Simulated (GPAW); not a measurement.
SiS2 (I-42d), Si K edge of atom 5, with 4 S at 2.13 Å (distorted tetrahedral, site symmetry -4). Method: GPAW, LDA, full core hole (charged cell), 6-atom cell with 5.4 Å between holes, 5×5×5 k points, dipole transitions, Gaussian full width 0.9 eV up to 4 eV, rising linearly to 3.5 eV at 25 eV.

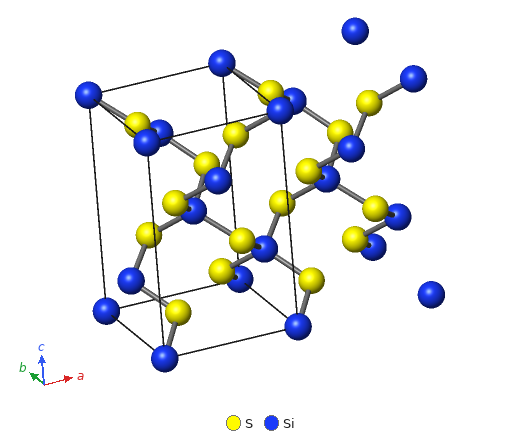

The structure (sulfur yellow, silicon blue). Bonds to atoms that aren't drawn are left out. 2×1×1 conventional cells are drawn. Some periodic images of atoms are drawn too.

```
S Si
1.0
    -2.71000    2.71000    4.35900
     2.71000   -2.71000    4.35900
     2.71000    2.71000   -4.35900
S Si
4 2
Direct
  0.10220 0.62500 0.97720
  0.87500 0.89780 0.52280
  0.64780 0.12500 0.02280
  0.37500 0.35220 0.47720
  0.75000 0.25000 0.50000
  0.00000 0.00000 0.00000
```

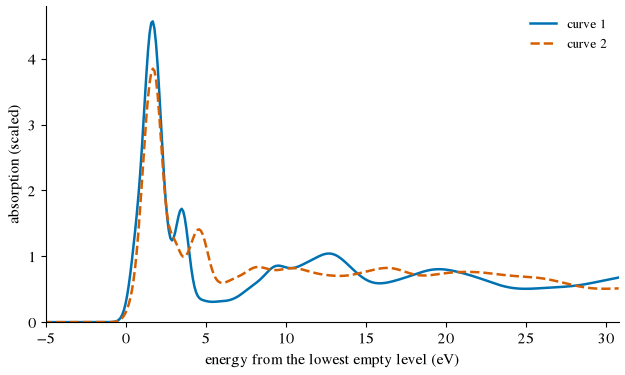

Energy from the lowest empty level; a common scale on which the isotropic spectrum has a mean of 1 over the first 20 eV.

Q: The curves are for the electric vector along different Cartesian axes of the cell as given, averaged over the symmetry-equivalent atoms. Which is which?

Curve 1: along z (c), main maxima 1.7 eV (4.57), 3.5 eV (1.72) and 12.7 eV (1.04). Curve 2: along x (⊥ c) (the other in-plane axis gives the same curve within 3 %), main maxima 1.7 eV (3.85), 4.6 eV (1.41) and 8.3 eV (0.84). A K edge sees empty p states on the absorber. Each direction probes the empty orbitals that point along it. The holes are only 5.4 Å apart, so the shape is probably not converged with cell size; no larger cell was run here. The mesh is coarse (0.29 Å⁻¹ between points), so small maxima may be mesh ripples.

Measured cost of the runs behind these results (GPAW, LDA, SiS2, 6 atoms, cutoff 430 eV), all on 2 MPI ranks of Arm Neoverse V1, shared host:

| run | k-mesh | spectrum's k-mesh | empty bands | core hole | wall time |
| --- | --- | --- | --- | --- | --- |
| SCF | 7×7×7 | – | – | – | 33 s |
| core-level spectrum | 4×4×4 | 5×5×5 | 79 | FCH | 73 s |

[Banner, clock and machine lines of the logs are left out without a mark of their own.]

[Logs are printed without paths, hosts, clocks, repeated set-up lines and the standing remarks that a program may print on its own settings, such as how far it seeks lower states.]

[Hosts, paths, dates, database ids (printed as entryN), source tags and the programs' standing remarks are cut or masked in the printed files.]

[Lists of maxima count a maximum above −3 eV only where it reaches 4 % of the highest in the window and stands out from its surroundings by 2 % of it (1.5 % where it reaches 55 %); shoulders and weaker maxima are passed over, and of the rest the first, up to two pre-edge ones and the few strongest are named.]
